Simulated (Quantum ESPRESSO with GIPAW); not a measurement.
# BaF₂: ¹⁹F shift tensor and powder pattern

BaF₂, hexagonal, space group P6₃/mmc (No. 194). GIPAW with PBEsol, as programmed for Quantum ESPRESSO, gave the shielding tensors, with the atoms as given. The plot shows what one of the F sites, F(1), would give in a powder that doesn't spin, from the shielding tensor alone; couplings to other nuclei are left out, and 0.72 ppm of broadening is added. No reference line is used, so all values count from the isotropic shift.

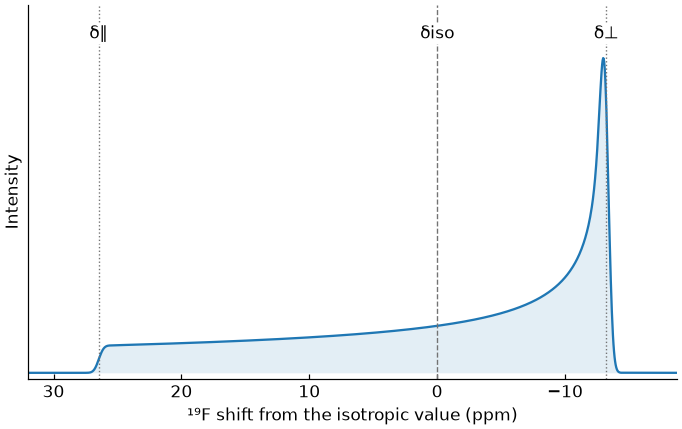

F(1) has five Ba at 2.57 to 3.11 Å. Two of the three principal shifts coincide, so the pattern has one high edge at δ⊥ = −13.2 ppm, where the field lies across the unique axis, and runs out at δ∥ = 26.5 ppm, where it lies along it. Far more crystallites have the axis across the field than along it, which is why the edge at δ⊥ is the high one. The span is 39.7 ppm and the skew −1.00. Fast spinning at the magic angle would gather all this into one line at zero, the mean of the three. BaF₂ normally takes another structure (Fm3̄m).

Values given without a source come from calculations.

Wall times in the study that this comes from, which may hold more runs than are used here (PBEsol, BaF2, 6 atoms, k-mesh 5×5×3, cutoff 55 Ry), all on 4 MPI ranks of Arm Neoverse V1, shared host:

| program | run | wall time |
| --- | --- | --- |
| Quantum ESPRESSO's pw.x | SCF | 21 s |
| Quantum ESPRESSO's gipaw.x | NMR shieldings | 2.2 min |

Each time is that of one step. Some steps read the files of earlier runs, which need not all be listed here.

[This study's Quantum ESPRESSO runs used a patched development version (8.0dev).]
